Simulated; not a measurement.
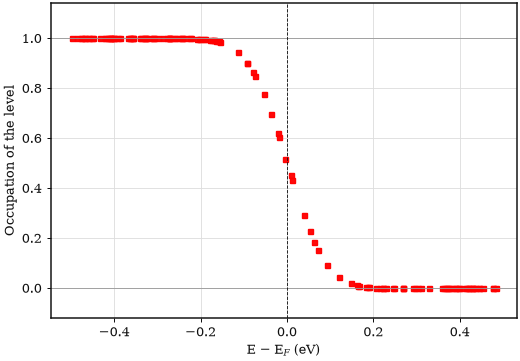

Occupations of the one-electron levels of the k mesh against their energy, from a run on CoCN, space group R3m (No. 160), 3 atoms in the cell, with the program.

### Name the smearing function and its width.

Gaussian smearing with a width of 0.1 eV. The occupations stay between 0 and 1 and die off fast, as an error function; the slope at the Fermi level is 1/(√π × width).

Time and hardware: the run behind this (3 atoms in its input) took 3.8 min on one thread of Intel Xeon 6975P-C (Granite Rapids). The host was shared with other jobs. The program was a development build.
